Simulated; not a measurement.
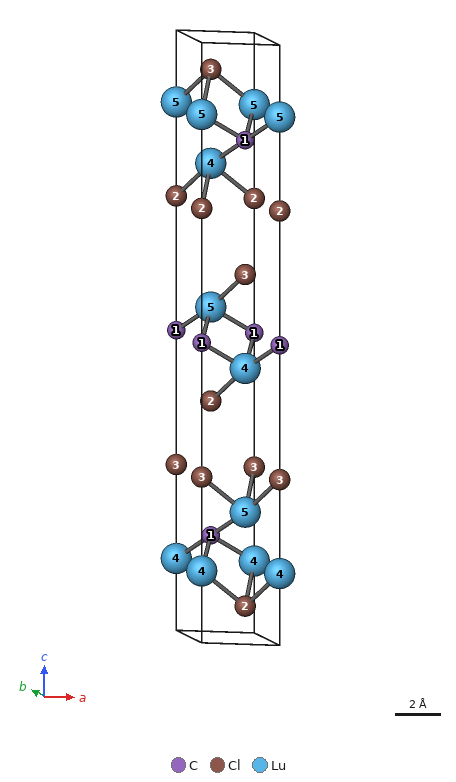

*The structure (ball-and-stick view of the cell 3 times as large as that of the calculation, set on its symmetry axes, seen slightly off an axis; atoms are numbered from 1 in the order of the input). An atom can appear more than once, as a periodic image.*

Near neighbours in the periodic cell (some may lie outside the picture): C has 6 Lu at 2.45 Å; Cl has 3 Lu at 2.70 Å; Lu has 3 C at 2.45 Å and 3 Cl at 2.70 Å.

## Run report: Lu₂CCl₂, single-point calculation

- system: Lu₂CCl₂ (R-3m, 5 atoms in the cell)
- method: DFT PBE, scalar-relativistic, plane waves, PAW, no spin polarisation

The structure derives from a Materials Project entry. Figures and captions count atoms from 1; the log counts them from 0 in places.

Output
```
basis.fft_grid_basis auto: the FFT boxes are laid along the combinations [[1, 0, -1], [0, 1, -1], [0, 0, 1]] of the cell's own vectors, 3.599, 3.599 and 9.415 Å long. The dense box has 25×25×64 points. Along the cell's own vectors, as sized, it would have 64×64×64, 6.55 times as many. Of the 12 symmetry operations that the crystal satisfies within crystal.symmetry.tolerance (time reversal apart; of a slab, those that keep its plane) the dense box along the cell's own vectors carries 12, and the one as laid loses 8 of those. basis.fft_grid_basis: typed keeps the cell's own vectors: state it where this run's energies or levels are differenced outside the engine with another run's, or held beside a run that keeps those vectors.
Engine: dft, x86_64-unknown-linux-gnu
Pseudopotentials: kind: paw
Pseudopotential: C, paw, valence charge 4, recommended cutoff 420 eV (normal), C.paw
Pseudopotential: Cl, paw, valence charge 7, recommended cutoff 420 eV (normal), Cl.paw
Pseudopotential: Lu, paw, valence charge 25, recommended cutoff 420 eV (normal), Lu.paw
Functional definition: PBE
  parameter kappa = 0.804
  parameter beta = 0.06672455060314922
  exchange = pbe_x(kappa = kappa, mu = beta*pi^2/3)
  correlation = pbe_c(beta = beta)
Crystal: 5 atoms, lattice volume = 102.995 Å³
Basis set: ecut = 420 eV, 1987 PW (Γ), FFT grids on a1−a3, a2−a3, a3, exchange–correlation on 50×50×128 points (8 copies of the dense FFT grid, shifted against one another)
Bands: 41, of which v1, the nominal top of the filled ones, is band 34 counted from 1 (33 counted from 0)
Symmetry: 12 space group operations
Space group: R-3m (ITA 166), of the structure as read, at distance tolerance 4.7e-5 Å
k-points: 32 of 216
Non-local potential: C, projectors of the file, l = 0: 2, l = 1: 2, l = 2: 1
Non-local potential: Cl, projectors of the file, l = 0: 2, l = 1: 2, l = 2: 2
Non-local potential: Lu, projectors of the file, l = 0: 3, l = 1: 2, l = 2: 2, l = 3: 3
PAW form: soft (Blöchl's): semilocal exchange-correlation on the pseudo side does not see the compensation charge
PAW one-centre angular grid: C, 110 points (default); XC on 64 Gauss nodes
PAW one-centre angular grid: Cl, 110 points (default); XC on 64 Gauss nodes
PAW one-centre angular grid: Lu, 590 points (default); XC on 64 Gauss nodes
Initial density: superposition of atomic densities (neutral atoms: chi_scale 0, normalization atom), corrected by the library's trained network
Initial wavefunctions: pseudopotential atomic-orbital guess
Functional: x = pbe(κ = 0.804, μ = 0.2195149727645171), c = pbe(β = 0.06672455060314922)
SCF iter   1: F=—  HF=-31882.443616 eV  |F-HF|=—  |Δ(HF+E_count)|=         —  Δρ=3.22e-3  dr2=1.53e-2  ethr=1.77e-3  ⟨swp⟩=7.2  Hψ=6157  notcnv=0  defer=5
preconditioner: auto → Resta (q_TF=auto, 2.546 Å⁻¹)  ε∞=5.9  [insulator: Δε(μ)=0.960 eV  Ē_g=13.253 eV  σ=0.100 eV  W_gap=1.00  n_scr=30 (ndim 8)  ℏωp=29.3 eV  f_vac=0.125  D(μ)=0.00/eV (n_scr^D=0)  ε∞_Penn≈5.9]
SCF iter   2: F=—  HF=-31882.435967 eV  |F-HF|=—  |Δ(HF+E_count)|=   7.65e-3  Δρ=1.38e-3  dr2=1.44e-3  ethr=2.25e-5  ⟨swp⟩=2.9  Hψ=3416  notcnv=0  defer=14
SCF iter   3: F=—  HF=-31882.435885 eV  |F-HF|=—  |Δ(HF+E_count)|=   8.14e-5  Δρ=5.68e-4  dr2=2.71e-4  ethr=2.12e-6  ⟨swp⟩=2.1  Hψ=2230  notcnv=0  defer=3
automatic band count: iteration 3 solves 40 bands in place of 41: the levels show a gap, and the empty bands left out lie too high to hold charge; the band table lists the bands solved (type scf.n_extra_bands for more)
SCF iter   4: F=—  HF=-31882.435945 eV  |F-HF|=—  |Δ(HF+E_count)|=   5.95e-5  Δρ=2.09e-4  dr2=4.45e-5  ethr=3.98e-7  ⟨swp⟩=3.0  Hψ=3198  notcnv=0  defer=3
SCF iter   5: F=—  HF=-31882.435922 eV  |F-HF|=—  |Δ(HF+E_count)|=   2.29e-5  Δρ=8.66e-5  dr2=8.94e-6  ethr=6.54e-8  ⟨swp⟩=3.1  Hψ=3090  notcnv=0  defer=3
SCF iter   6: F=—  HF=-31882.435934 eV  |F-HF|=—  |Δ(HF+E_count)|=   1.21e-5  Δρ=3.52e-5  dr2=1.31e-6  ethr=1.31e-8  ⟨swp⟩=3.0  Hψ=2904  notcnv=0  defer=3
SCF iter   7: F=-31882.435936 eV  HF=-31882.435936 eV  |F-HF|=1.11e-7  |Δ(HF+E_count)|=   2.04e-6  Δρ=8.39e-6  dr2=9.56e-8  ethr=1.47e-10  ⟨swp⟩=12.6  Hψ=9796  notcnv=0
SCF 1 converged in 7 iterations: F = -31882.435936 eV  dr2 = 9.56e-8
  greatest PAW one-centre occupation: 0.998 electrons in one spin orbital (limit 2), on the Lu atom at site 4 (counted from 0), in its partial waves of l = 0
```

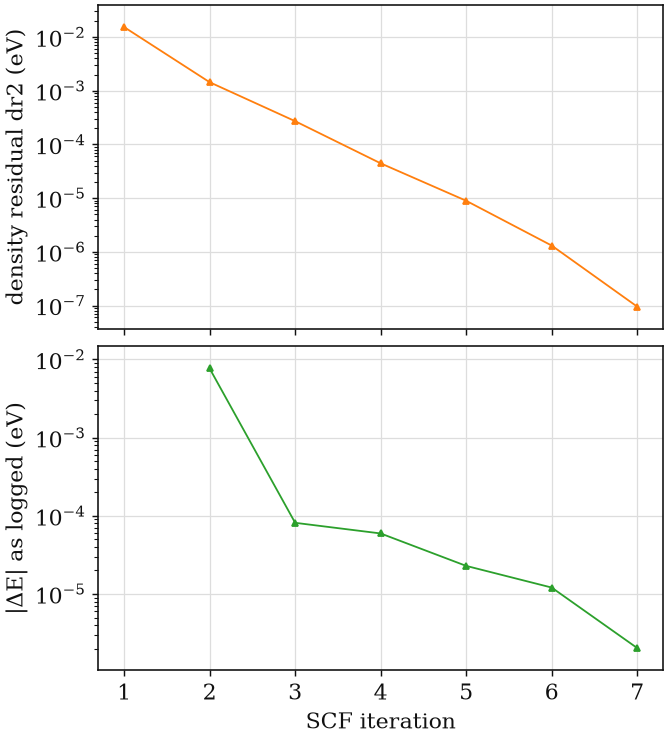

*Convergence of the self-consistent field: density residual dr2 and size of the energy change against the SCF iteration.*

The residual falls at every step.

```
SCF converged after 7 iterations
Free energy (F): -31882.435936 eV
Harris-Foulkes:  -31882.435936 eV  (|F-HF|=1.11e-7)
Internal energy: -31882.435936 eV  (E = F + TS)
E sigma→0 (E₀):  -31882.435936 eV
Fermi energy:    10.087181 eV
--- Per-component energies (eV) ---
  E_band       = -99.799104
  E_kinetic    = 1251.608785
  E_local      = -19390.587306  (includes V_loc(G=0)·N_el)
  E_nonlocal   = 1233.897234
  E_hartree    = 8461.742333
  E_xc         = -702.098566
  E_vxc        = -824.753215  (∫ρ·V_xc dr)
  E_paw        = -16164.813256  (= ΣΔE_a)
  E_vpaw       = 706.543986  (= ΣTr[D̂ρ^β])
  E_aug_tail   = 0.000249  (compensation charges beyond the density's cutoff)
  E_ewald      = -6572.185411
  E_smearing   = -0.000000  (= −TS)
  E_closure    = 0.000000  (closes the sum)
  Σ components = -31882.435936   (vs F -31882.435936, Δ=0.00e0)
--- Forces (eV/Å), atoms counted from 1 ---
  atom   1  C     -0.00000000    -0.00000000     0.00000000
  atom   2  Cl     0.00000000     0.00000000    -0.03674652
  atom   3  Cl    -0.00000000    -0.00000000     0.03674652
  atom   4  Lu    -0.00000000    -0.00000000     0.07152225
  atom   5  Lu     0.00000000     0.00000000    -0.07152225
  max |Σ_I F_I| component: 1.39e-17 eV/Å
--- Stress (GPa, compression-positive) ---
        1.051281       0.000000       0.000000
        0.000000       1.051281      -0.000000
        0.000000      -0.000000       1.423857
  P = ⅓ Tr σ = 1.1755 GPa (11.755 kbar)
--- Band table (eV; the first three rows and the last of 32) ---
  k-point 0: bands = ["-45.1666", "-45.1405", "-16.1606", "-15.8043", "-15.7840", "-15.7840", "-15.7257", "-15.7257", "-6.1188", "-5.9287", "0.7745", "5.0443", "5.0457", "5.9177", "5.9177", "5.9468", "5.9468", "5.9727", "6.0374", "6.0769", "6.0769", "6.0776", "6.1269", "6.1269", "6.1441", "6.1484", "6.3588", "6.7241", "6.7241", "6.9087", "6.9087", "8.7874", "9.6300", "9.6300", "12.8658", "12.8658", "13.1499", "13.7632", "13.7951", "14.9387"]
  k-point 1: bands = ["-45.1621", "-45.1390", "-16.1309", "-15.9072", "-15.8111", "-15.8015", "-15.7625", "-15.7340", "-6.0043", "-5.8480", "0.9952", "4.9634", "5.3199", "5.7670", "5.8104", "5.9190", "5.9465", "6.0084", "6.0475", "6.0713", "6.0854", "6.1014", "6.1089", "6.1183", "6.1224", "6.1323", "6.1944", "6.4752", "6.5961", "6.6722", "6.8513", "8.7462", "8.9060", "9.5144", "12.0159", "13.3339", "13.4239", "14.4509", "14.6527", "15.0752"]
  k-point 2: bands = ["-45.1520", "-45.1369", "-16.1068", "-16.0601", "-15.9018", "-15.8601", "-15.7776", "-15.7552", "-5.7775", "-5.6874", "1.4519", "4.9168", "5.0081", "5.3487", "5.7249", "5.9034", "5.9369", "6.0163", "6.0692", "6.0698", "6.0820", "6.0953", "6.1014", "6.1078", "6.1148", "6.1209", "6.1379", "6.1741", "6.3607", "6.5396", "6.6651", "8.2136", "8.8379", "9.4713", "10.9729", "14.0022", "14.3559", "14.7570", "15.1331", "15.8650"]
  k-point 31: bands = ["-45.1666", "-45.1405", "-16.1604", "-15.8045", "-15.7840", "-15.7840", "-15.7257", "-15.7257", "-6.0775", "-5.9727", "0.8031", "4.4579", "5.6069", "5.9122", "5.9122", "5.9554", "5.9554", "5.9697", "6.0372", "6.0769", "6.0769", "6.0789", "6.1270", "6.1270", "6.1441", "6.1484", "6.6544", "6.6776", "6.6776", "6.9602", "6.9602", "8.3305", "9.6120", "9.6120", "12.8554", "12.8554", "13.1671", "13.7603", "14.6549", "15.0340"]
```

This output came from the following input.

Input file
```yaml
crystal:
  lattice:
    - [1.79936903, 1.03886619, 9.18300529]
    - [-1.79936903, 1.03886619, 9.18300529]
    - [0.0, -2.07773239, 9.18300529]
  atoms:
    - { symbol: C, position: [0.5, 0.5, 0.5] }
    - { symbol: Cl, position: [0.72379356, 0.72379356, 0.72379356] }
    - { symbol: Cl, position: [0.27620644, 0.27620644, 0.27620644] }
    - { symbol: Lu, position: [0.11974589, 0.11974589, 0.11974589] }
    - { symbol: Lu, position: [0.88025411, 0.88025411, 0.88025411] }
basis:
  ecutwfc: 420
kpoints:
  mp_grid: { grid: [6, 6, 6] }
hamiltonian:
  xc: pbe
scf:
  occupations: { method: gaussian, width: 0.1 }
output:
  forces: true
  stress: true
  eigenvalues: true
```

Run as:
```bash
dft run input.yaml --threads 8 --pin off --max-ram 14336MiB --backend cpu --events-out ev --progress --plain --runs-dir out
```

Key numbers

- outcome: converged
- space group (tolerance 0.01 Å): R-3m (166)
- electrons treated: 68
- free energy: −31882.4359 eV
- Fermi energy: 10.087 eV
- gap on the k-point mesh: 0.92 eV
- pressure: 1.18 GPa
- largest force (length of the vector): 0.072 eV/Å
- hardware: 8 threads of Intel Xeon (Sapphire Rapids), 32 GiB of memory available, shared host
- wall time: 0.99 s (CPU time 6.2 s)
- peak memory: 0.61 GiB
